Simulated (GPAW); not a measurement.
# RbCl (Fm-3m): G0W0 with GPAW, start to end

Aim: the G0W0 gap of RbCl (Fm-3m) on PBE, step by step.

Program: GPAW 26.7.0. Level of theory: PBE and many-body steps on it, plane waves. Results are calculated unless marked as measured.

The database entry behind the starting cell differs from later determinations by our own check (about 0.5 % short), so it need not match the best structure at ambient conditions.

## 1. Set-up

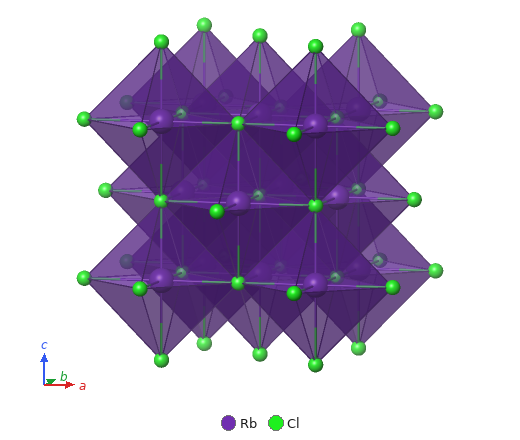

Start, viewed slightly off an axis; rubidium purple, chlorine green. This picture shows the conventional cell, with its axes. Some periodic images of atoms are drawn too.

The cell and positions come from the Crystallography Open Database and are kept as given unless a step says otherwise.

## 2. Ground state

This step: GPAW 26.7.0; DFT, PBE, plane waves, PAW.

The ground-state density comes first.

run.py reads:

```python
import json
import numpy as np
from gpaw.mpi import world
from ase import Atoms
from gpaw import GPAW, PW, FermiDirac

atoms = Atoms(['Rb', 'Cl'],
    cell=[[0.0000000000, 3.2740000000, 3.2740000000],
      [3.2740000000, 0.0000000000, 3.2740000000],
      [3.2740000000, 3.2740000000, 0.0000000000]],
    scaled_positions=[[0.0000000000, 0.0000000000, 0.0000000000],
      [0.5000000000, 0.5000000000, 0.5000000000]],
    pbc=(True, True, True))
calc = GPAW(mode=PW(450),
    xc='PBE',
    kpts={'size': (6, 6, 6), 'gamma': True},
    occupations=FermiDirac(0.001),
    nbands=-7,
    convergence={'density': 1e-6, 'bands': -3},
    maxiter=100,
    txt='gs.txt')
atoms.calc = calc
res = {'energy': atoms.get_potential_energy()}
kpts = calc.get_ibz_k_points()
res['kpts'] = kpts
res['eigenvalues'] = [calc.get_eigenvalues(kpt=k) for k in range(len(kpts))]
res['n_electrons'] = calc.get_number_of_electrons()
calc.write('gs.gpw')

if world.rank == 0:
    with open('result.json', 'w') as f:
        json.dump(res, f, default=lambda x: x.tolist())
```

On the command line:

```console
> mpirun -n 4 gpaw python run.py
```

Numbers of over 12 decimals in the logs are rounded to 6 here.

Output:

```text
__  _  _
 | _ |_)|_||  |
 |__||  | ||/\| - 26.7.0

Input parameters:
  mode=PW(ecut=450.000000),
  convergence={'density': 1e-06, 'bands': -3},
  kpts=MonkhorstPack(size=(6, 6, 6), gamma=True),
  maxiter=100,
  nbands=-7,
  occupations=Occupations(name='fermi-dirac', width=0.001, fixmagmom=False),
  xc=XC(name='PBE')
  [... matrices ...]
Diagonalizing LCAO Hamiltonian
Converting LCAO to pw mode

                 Cl

       Rb

Atoms  # Å, Bohr magnetons
|   | symbol |        x |        y |        z |    initial magnetic moments |
| 0 |     Rb | 0.000000 | 0.000000 | 0.000000 | ( 0.0000,  0.0000,  0.0000) |
| 1 |     Cl | 3.274000 | 3.274000 | 3.274000 | ( 0.0000,  0.0000,  0.0000) |

Unit cell  # Å
| periodic |        x |        y |        z |  lengths |    angles |
|      yes | 0.000000 | 3.274000 | 3.274000 | 4.630135 | 60.000000 |
|      yes | 3.274000 | 0.000000 | 3.274000 | 4.630135 | 60.000000 |
|      yes | 3.274000 | 3.274000 | 0.000000 | 4.630135 | 60.000000 |

Number of symmetries: 48
Symmetry operations  # r_c * U_cc + t_c -> r_c
|    | kind |            matrix            |
|  0 |  σ   |  1, 0, 0,  1, 0,-1,  1,-1, 0 |
|  1 |  C2  |  1, 0, 0,  1,-1, 0,  1, 0,-1 |
|  2 |  E   |  1, 0, 0,  0, 1, 0,  0, 0, 1 |
|  3 |  σ   |  1, 0, 0,  0, 0, 1,  0, 1, 0 |
|  4 |  C4  |  1, 0,-1,  1, 0, 0,  1,-1, 0 |
|  5 |  S6  |  1, 0,-1,  1,-1, 0,  1, 0, 0 |
|  6 |  σ   |  1, 0,-1,  0, 1,-1,  0, 0,-1 |
|  7 |  C3  |  1, 0,-1,  0, 0,-1,  0, 1,-1 |
|  8 |  S6  |  1,-1, 0,  1, 0, 0,  1, 0,-1 |
|  9 |  C4  |  1,-1, 0,  1, 0,-1,  1, 0, 0 |
| 10 |  C3  |  1,-1, 0,  0,-1, 1,  0,-1, 0 |
| 11 |  σ   |  1,-1, 0,  0,-1, 0,  0,-1, 1 |
| 12 |  σ   |  0, 1, 0,  1, 0, 0,  0, 0, 1 |
| 13 |  C4  |  0, 1, 0,  0, 1,-1, -1, 1, 0 |
| 14 |  C3  |  0, 1, 0,  0, 0, 1,  1, 0, 0 |
| 15 |  S6  |  0, 1, 0, -1, 1, 0,  0, 1,-1 |
| 16 |  C2  |  0, 1,-1,  1, 0,-1,  0, 0,-1 |
| 17 |  σ   |  0, 1,-1,  0, 1, 0, -1, 1, 0 |
| 18 |  S4  |  0, 1,-1,  0, 0,-1,  1, 0,-1 |
| 19 |  C4  |  0, 1,-1, -1, 1, 0,  0, 1, 0 |
| 20 |  C3  |  0, 0, 1,  1, 0, 0,  0, 1, 0 |
| 21 |  σ   |  0, 0, 1,  0, 1, 0,  1, 0, 0 |
| 22 |  S6  |  0, 0, 1,  0,-1, 1, -1, 0, 1 |
| 23 |  C4  |  0, 0, 1, -1, 0, 1,  0,-1, 1 |
| 24 |  S4  |  0, 0,-1,  1, 0,-1,  0, 1,-1 |
| 25 |  C3  |  0, 0,-1,  0, 1,-1,  1, 0,-1 |
| 26 |  C2  |  0, 0,-1,  0,-1, 0, -1, 0, 0 |
| 27 |  S6  |  0, 0,-1, -1, 0, 0,  0,-1, 0 |
| 28 |  S4  |  0,-1, 1,  1,-1, 0,  0,-1, 0 |
| 29 |  C4  |  0,-1, 1,  0, 0, 1, -1, 0, 1 |
| 30 |  C2  |  0,-1, 1,  0,-1, 0,  1,-1, 0 |
| 31 |  σ   |  0,-1, 1, -1, 0, 1,  0, 0, 1 |
| 32 |  C3  |  0,-1, 0,  1,-1, 0,  0,-1, 1 |
| 33 |  S6  |  0,-1, 0,  0, 0,-1, -1, 0, 0 |
| 34 |  S4  |  0,-1, 0,  0,-1, 1,  1,-1, 0 |
| 35 |  C2  |  0,-1, 0, -1, 0, 0,  0, 0,-1 |
| 36 |  C2  | -1, 1, 0,  0, 1, 0,  0, 1,-1 |
| 37 |  S6  | -1, 1, 0,  0, 1,-1,  0, 1, 0 |
| 38 |  S4  | -1, 1, 0, -1, 0, 1, -1, 0, 0 |
| 39 |  C3  | -1, 1, 0, -1, 0, 0, -1, 0, 1 |
| 40 |  S6  | -1, 0, 1,  0, 0, 1,  0,-1, 1 |
| 41 |  C2  | -1, 0, 1,  0,-1, 1,  0, 0, 1 |
| 42 |  C3  | -1, 0, 1, -1, 1, 0, -1, 0, 0 |
| 43 |  S4  | -1, 0, 1, -1, 0, 0, -1, 1, 0 |
| 44 |  C2  | -1, 0, 0,  0, 0,-1,  0,-1, 0 |
| 45 |  i   | -1, 0, 0,  0,-1, 0,  0, 0,-1 |
| 46 |  σ   | -1, 0, 0, -1, 1, 0, -1, 0, 1 |
| 47 |  C2  | -1, 0, 0, -1, 0, 1, -1, 1, 0 |

BZ-sampling:
  Number of BZ points: 216
  Number of IBZ points: 16

  Monkhorst-Pack size: [6, 6, 6]
  Monkhorst-Pack shift: [0.083333, 0.083333, 0.083333]

K-points  # in reciprocal-cell coordinates
|     |                                coordinates |     weight |
|   0 | (  0.00000000,   0.00000000,   0.00000000) | 0.00462963 |
|   1 | (  0.16666667,   0.16666667,   0.00000000) | 0.02777778 |
|   2 | (  0.16666667,   0.16666667,   0.16666667) | 0.03703704 |
|   3 | (  0.33333333,   0.16666667,   0.16666667) | 0.05555556 |
|   4 | (  0.33333333,   0.33333333,  -0.33333333) | 0.05555556 |
|   5 | (  0.33333333,   0.33333333,   0.00000000) | 0.02777778 |
|   6 | (  0.33333333,   0.33333333,   0.16666667) | 0.11111111 |
|   7 | (  0.33333333,   0.33333333,   0.33333333) | 0.03703704 |
|   8 | (  0.50000000,   0.33333333,  -0.33333333) | 0.11111111 |
|   9 | (  0.50000000,   0.33333333,  -0.16666667) | 0.05555556 |
| ... |                                            |            |
|  15 | (  0.50000000,   0.50000000,   0.50000000) | 0.01851852 |

Plane wave coefficients: 1536
Cutoff: 450.000000 eV

Spin-components: 1 (collinear spins)
Bands:           15
Projectors:      10
Spin-degeneracy: 2
Datatype:        complex128

  Storage: CPU
  Wave functions: 5_648_640 bytes (1_412_160 per core)
  Projectors: 7_908_096 bytes (1_977_024 per core)
  [... matrices ...]
Parallelization:
  kpt:    4
  domain: 1
  band:   1

Density:
  Valence electrons: 16.0
  Components: 1
  Grid points: [24 24 24]
  Charge: 0.0  # |e|

Potential:
  Grid points: [24 24 24]

species:
  Rb:
    name:    Rubidium
    Z:       37.0
    valence: 9
    core:    28
    charge:  0.0  # [|e|]
    compensation charges:
      type: gauss
      rc: 0.38  # [Å]
      lmax: 2
    cutoffs:
      filter: 2.43  # [Å]
      core: 1.99  # [Å]
    projectors
    | kind |    occ | energy [eV] | rcut [Å] |
    |   4s |  2.000 |     -31.879 |    1.376 |
    |   5s |  1.000 |      -2.231 |    1.376 |
    |   4p |  6.000 |     -15.966 |    1.270 |
    |    p |        |      11.245 |    1.270 |
    |    d |        |       0.000 |    1.217 |

    Using partial waves for Rb as LCAO basis

  Cl:
    name:    Chlorine
    Z:       17.0
    valence: 7
    core:    10
    charge:  0.0  # [|e|]
    compensation charges:
      type: gauss
      rc: 0.25  # [Å]
      lmax: 2
    cutoffs:
      filter: 1.40  # [Å]
      core: 1.49  # [Å]
    projectors
    | kind |    occ | energy [eV] | rcut [Å] |
    |   3s |  2.000 |     -20.689 |    0.794 |
    |   3p |  5.000 |      -8.594 |    0.794 |
    |    s |        |       6.523 |    0.794 |
    |    p |        |      18.617 |    0.794 |
    |    d |        |       0.000 |    0.794 |

    Using partial waves for Cl as LCAO basis

Reference energy: -93658.301819  # eV

eigensolver:
  PPCG
  Converge bands: -3
  niter=2

density mixing:
  MSR1-Mixer
  Pratt-step length: 0.05
  Maximum mixing coefficient: 0.75
  Old densities: 10
  SVD Regularization: 0.005
  Good broyden scale: 1.0
  Trust region scale: 1.0
  Backstep threshold: 4.0
  History deletion threshold: 6.0
  Fourier metric: weight=20.0, sigma=0.015

occupation numbers:
  Fermi-Dirac:
    width: 0.0010  # eV

poisson solver:
  ecut: 3600.000000  # eV

xc functional:
  name: PBE with 2 nearest neighbor stencil

Initialization done in: 0.806 s

convergence criteria:
- Maximum integral of absolute [dens]ity change: 1e-06 electrons / valence electron
- Maximum [total energy] change in last 3 cyles: 0.0005 eV / valence electron
- Maximum integral of absolute [eigenst]ate change: 4e-08 eV^2 / valence electron
maximum number of iterations: 100

SCF iterations
|iter     |     time |      energy | eigst |  dens |
|iter:   1|  |   -6.805492 | +1.64 |       |
|iter:   2|  |   -6.756649 | +0.31 | -1.25 |
|iter:   3|  |   -6.580162 | -0.14 | -1.28 |
|iter:   4|  |   -6.588358 | -1.50 | -1.72 |
|iter:   5|  |   -6.591603 | -1.41 | -2.11 |
|iter:   6|  |   -6.591689c| -2.25 | -3.02 |
|iter:   7|  |   -6.591705c| -3.25 | -3.44 |
|iter:   8|  |   -6.591705c| -3.76 | -4.18 |
|iter:   9|  |   -6.591705c| -4.47 | -5.11 |
|iter:  10|  |   -6.591705c| -4.93 | -5.51 |
|iter:  11|  |   -6.591705c| -5.51 | -6.90c|
|iter:  12|  |   -6.591705c| -6.08 | -7.17c|
|iter:  13|  |   -6.591705c| -6.80 | -8.11c|
|iter:  14|  |   -6.591705c| -7.44c| -8.74c|

Converged in 14 steps
SCF loop duration: 2.513 s (0.180 s/step)
Energy contributions relative to reference atoms: (reference = -93658.301819)
  [... matrices ...]
Energy contributions:
  Kinetic:           9.343610
  Coulomb:          -8.684631
  Zero:             -0.051048
  External:          0.000000
  Xc:               -7.199637
  Entropy:          -0.000000
  Spinorbit:         0.000000
  ----------------------------
  Free energy:      -6.591705
  Extrapolated:     -6.591705

dipole moment: (-25.069681, -25.069681, -25.069681)  # |e|*Ang

Fermi level: 1.754
Eigenvalues  # (at kpt = [0.000, 0.000, 0.000])
| band index |      eig [eV] | occ [0-2] |
|          0 |       -24.021 |     2.000 |
|          1 |       -12.149 |     2.000 |
|          2 |        -8.082 |     2.000 |
|          3 |        -8.082 |     2.000 |
|          4 |        -8.082 |     2.000 |
|          5 |        -0.142 |     2.000 |
|          6 |        -0.142 |     2.000 |
|          7 |        -0.142 |     2.000 |
|          8 |         4.909 |     0.000 |
|          9 |         7.853 |     0.000 |
|         10 |         7.853 |     0.000 |
|         11 |         7.853 |     0.000 |
|         12 |         8.834 |     0.000 |
|         13 |         8.834 |     0.000 |
|         14 |        12.012 |     0.000 |

Gap: 5.051 eV
Transition (v -> c):
  (s=0, k=0, n=7, [0.00, 0.00, 0.00]) -> (s=0, k=0, n=8, [0.00, 0.00, 0.00])
No difference between direct/indirect transitions
# Writing to gs.gpw (mode='')
  [... matrices ...]
```

It took 4.8 s on 4 MPI ranks of Arm Neoverse V2, shared host; peak memory 0.62 GiB; 19 s of CPU time.

This step gave:

```
total energy               : -6.592 eV
gap                        : 5.051 eV
k of the valence top       : 0, 0, 0
k of the conduction bottom : 0, 0, 0
least direct gap           : 5.051 eV
```

The gap is direct, at Γ.

## 3. Empty states on the mesh, 4×4×4 mesh, 460 bands

The sums over transitions need many empty states on a uniform mesh; this step solves for them.

run.py reads:

```python
import json
import numpy as np
from gpaw.mpi import world
from gpaw import GPAW

calc = GPAW('gs.gpw').fixed_density(kpts={'size': (4, 4, 4), 'gamma': True},
    parallel={'domain': 1, 'band': 1},
    txt='nscf.txt')
calc.diagonalize_full_hamiltonian(nbands=460)
calc.write('full.gpw', mode='all')
res = {}
kpts = calc.get_ibz_k_points()
res['kpts'] = kpts
res['eigenvalues'] = [calc.get_eigenvalues(kpt=k) for k in range(len(kpts))]
res['n_electrons'] = calc.get_number_of_electrons()

if world.rank == 0:
    with open('result.json', 'w') as f:
        json.dump(res, f, default=lambda x: x.tolist())
```

On the command line:

```console
> mpirun -n 4 gpaw python run.py
```

Output:

```text
Diagonalizing LCAO Hamiltonian
Converting LCAO to pw mode
convergence criteria:
- Maximum integral of absolute [eigenst]ate change: 4e-08 eV^2 / valence electron
maximum number of iterations: 100

SCF iterations
|iter     |     time |      energy | eigst |  dens |
|iter:   1|  |             | +1.69 |       |
|iter:   2|  |             | +0.48 |       |
|iter:   3|  |             | -0.32 |       |
[...]
|iter:  12|  |             | -6.33 |       |
|iter:  13|  |             | -6.88 |       |
|iter:  14|  |             | -7.44c|       |
SCF steps: 14
  __  _  _
 | _ |_)|_||  |
 |__||  | ||/\| - 26.7.0

Input parameters:
  mode=PW(ecut=450.000000),
  convergence={'density': 1e-06, 'bands': -3},
  gpts=array([24, 24, 24]),
  kpts=MonkhorstPack(size=(4, 4, 4), gamma=True),
  maxiter=100,
  nbands=15,
  occupations=Occupations(name='fermi-dirac', width=0.001, fixmagmom=False),
  parallel={'domain': 1, 'band': 1},
  xc=XC(name='PBE')
Matrix size: 1523x1523
# Writing to full.gpw (mode='all')
  [... matrices ...]

timing:  # [seconds]
  Total: 7.402  # ━━━━━━━━━━━━━━━━━━━━━━━━━━━━━━━━━━━━━━━━━━━━━━━━━━━━━━━━━━━
```

The job ended after 11 s (4 MPI ranks; peak memory 1.4 GiB; 43 s of CPU time).

This step gave:

* gap: 5.051 eV
* k of the valence top: 0, 0, 0
* k of the conduction bottom: 0, 0, 0
* least direct gap: 5.051 eV
* k points computed: 8
* lowest point of the top converged band, above the valence top: 195.0137 eV

On this mesh the gap is 5.051 eV.

## 4. Screening and self-energy, 4×4×4 mesh, 209 bands, screening to 120 eV

Now the one-shot GW correction: screening in the RPA, then the self-energy of the levels asked for.

This step: G0W0 on PBE, plane waves, PAW.

run.py reads:

```python
import json
import numpy as np
from gpaw.mpi import world
from gpaw.response.g0w0 import G0W0

gw = G0W0('full.gpw',
    filename='gw',
    kpts=[0],
    bands=(6, 10),
    ecut=120,
    nbands=209,
    integrate_gamma='WS',
    ppa=True)
gw.calculate()
res = {mode: {k: v for k, v in r.items() if k != 'sigma_eskwn'}
       for mode, r in gw.all_results.items()}

if world.rank == 0:
    with open('result.json', 'w') as f:
        json.dump(res, f, default=lambda x: x.tolist())
```

On the command line:

```console
> mpirun -n 4 gpaw python run.py
```

Output:

```text
Using integrator: PointIntegrator
FrequencyGridDescriptor(from 0.000+0.000j to 0.000+27.211j eV, 2 points)
Nonperiodic BCs:  [False False False]
Using integrator: PointIntegrator
FrequencyGridDescriptor(from 0.000+0.000j to 0.000+27.211j eV, 2 points)
Nonperiodic BCs:  [False False False]
  ___  _ _ _
 |   || | | |
 | | || | | |
 |__ ||_____|
 |___|

BZ k-points: Symmetries present (total): 48

  [... matrices ...]
64 k-points: 4 x 4 x 4 Monkhorst-Pack grid + [1/8,1/8,1/8]
8 k-points in the irreducible part of the Brillouin zone
       k-points in crystal coordinates                weights
   0:     0.00000000    0.00000000    0.00000000          1/64
   1:     0.25000000    0.25000000    0.00000000          6/64
   2:     0.25000000    0.25000000    0.25000000          8/64
   3:     0.50000000    0.25000000   -0.25000000          6/64
   4:     0.50000000    0.25000000    0.25000000         12/64
   5:     0.50000000    0.50000000    0.00000000          3/64
   6:     0.50000000    0.50000000    0.25000000         24/64
   7:     0.50000000    0.50000000    0.50000000          4/64

Distributing spins, k-points and bands (1 x 1 x 4) over 4 processes
Number of blocks: 1

Quasi particle states:
k-points (IBZ indices): [0]
Band range: (6, 10)
  [... matrices ...]
Computational parameters:
Plane wave cut-off: 120 eV
Number of bands: 209
Coulomb cutoff: None
Broadening: 0.1 eV

fxc modes: GW
Kernel: RPA
Using Godby-Needs plasmon-pole approximation:
  Fitting energy: i*E0, E0 = 1.000 Hartree
Summing all q:

Calculating screened Coulomb potential
No Coulomb truncation
FrequencyGridDescriptor(from 0.000+0.000j to 0.000+27.211j eV, 2 points)
Removing empty qpoint cache files...

Calculating chi0 body with:
    Ground state adapter containing:
    Number of spins: 1
    Number of kpoints: 64
    Number of irreducible kpoints: 8
    Number of completely occupied states: 8
    Number of partially occupied states: 8
    Occupied states memory: 1.6875 M / cpu

    Linear response parametrization:
    q_c: [0.0, 0.0, 0.0]
    Number of frequency points: 2
    Planewave cutoff: 120.0
    Number of bands: 209
    Number of planewaves: 181
    Broadening (eta): 1e-06
    comm.size: 4
    kncomm.size: 4
    blockcomm.size: 1

    Memory estimate of potentially large arrays:
        chi0_wGG: 0.999786 M / cpu
Integrating chi0 body.

Symmetries of q_c:
    Direct symmetries (Uq -> q): 48
    Indirect symmetries (TUq -> q): 0
In total 48 allowed symmetries.

  [... matrices ...]
8 groups of equivalent kpoints. 87.5% reduction.

Integral kind: response function
Integrating chi0 head and wings.

Symmetries of q_c:
    Direct symmetries (Uq -> q): 48
    Indirect symmetries (TUq -> q): 0
In total 48 allowed symmetries.

  [... matrices ...]
8 groups of equivalent kpoints. 87.5% reduction.

Integral kind: response function wings

Calculating chi0 body with:
    Ground state adapter containing:
    Number of spins: 1
    Number of kpoints: 64
    Number of irreducible kpoints: 8
    Number of completely occupied states: 8
    Number of partially occupied states: 8
    Occupied states memory: 1.6875 M / cpu

    Linear response parametrization:
[... the further q-points ...]

Results:
f:      Occupation numbers
eps:     KS-eigenvalues [eV]
vxc:     KS vxc [eV]
exx:     Exact exchange [eV]
sigma:   Self-energies [eV]
dsigma:  Self-energy derivatives
Z:       Renormalization factors
qp:      QP-energies [eV]

k-point 0 (0): (0.000, 0.000, 0.000)                GW
band       f     eps     vxc     exx   sigma  dsigma       Z      qp
                                                                   GW
   6   1.000  -0.142 -16.253 -20.674   1.944  -0.263   0.792  -2.103
   7   1.000  -0.142 -16.253 -20.674   1.944  -0.263   0.792  -2.103
   8   0.000   4.909  -7.770  -4.173  -2.876  -0.135   0.881   5.545
   9   0.000   7.853  -8.291  -3.953  -2.948  -0.136   0.880   9.077
```

Elapsed: 40 s, on 4 MPI ranks; peak memory 1.3 GiB.

Numbers from this step:

```
G0W0 gap on the points computed              : 7.648 eV
least direct G0W0 gap on the computed points : 7.648 eV
Z at the valence top                         : 0.7918
Z at the conduction bottom                   : 0.8809
starting gap on the mesh                     : 5.051 eV
k of the valence top                         : 0, 0, 0
k of the conduction bottom                   : 0, 0, 0
```

The gap on the mesh goes from 5.05 eV to 7.65 eV, a correction of +2.60 eV.

Limits: finite bands, cutoff and mesh; no spin-orbit coupling. v1 is the top filled band, c1 the lowest empty one. Levels before and after the correction, in eV, zero at the valence-band top of each column:

```
           conduction bottom  valence top
Kohn-Sham               5.05         0.00
     G0W0               7.65         0.00
```

```
             level  energy (eV)
Kohn-Sham  Γ v2-v1        0.000
Kohn-Sham     Γ c1        5.051
Kohn-Sham     Γ c2        7.995
     G0W0  Γ v2-v1        0.000
     G0W0     Γ c1        7.648
     G0W0     Γ c2       11.180
```

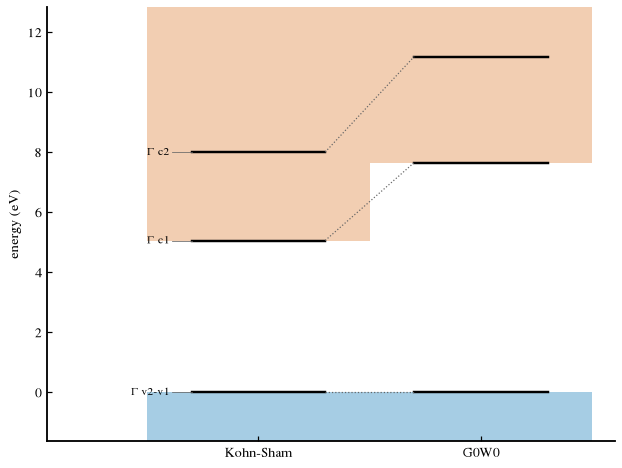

Levels before and after the correction. Shaded: valence and conduction bands.

## 5. Where the time went

Times are wall times on 4 MPI ranks of Arm Neoverse V2, shared host, good to a factor of about two.

```
                     step   time  share  memory (GiB)
             ground state  4.8 s    9 %          0.62
 empty states on the mesh   11 s   19 %           1.4
screening and self-energy   40 s   72 %           1.3
```

## 6. Outcome

```
PBE gap              : 5.05 eV, direct
G0W0 gap on the mesh : 7.65 eV
GW settings          : 4×4×4 mesh, 209 bands, screening to 120 eV, Godby-Needs plasmon pole
known limits         : not at the basis limit; no spin-orbit coupling
```

What this shows: G0W0 moves the gap on the mesh from 5.05 eV to 7.65 eV (+2.60 eV), with Z of 0.79 and 0.88 at the edges. Only 1 of the mesh's irreducible points was corrected, so a valley elsewhere could overtake. The dearest step here is «screening and self-energy». Bands and cutoff are finite, so the gap is not at the basis limit. The miss can reach some tenths of an eV and take either sign; the mesh is an error of its own. These stock PAW sets were not made for GW. In the G0W0 run levels were corrected at 1 k point alone, so a gap called «on the mesh» is the least over those, and an edge elsewhere would be missed. The many-body steps are scalar-relativistic: spin-orbit coupling is not in them.

[Paths, hosts, dates, memory and timing lines, banners, echoed tables and standing remarks are left out of the program output.]

[Logs are printed without paths, hosts, clocks, repeated set-up lines and the standing remarks that a program may print on its own settings, such as how far it seeks lower states.]

[Runs of the session that timed out or met a known fault of the program may be left out.]

[Hosts, paths, dates, database ids (printed as entryN), source tags and the programs' standing remarks are cut or masked in the printed files.]
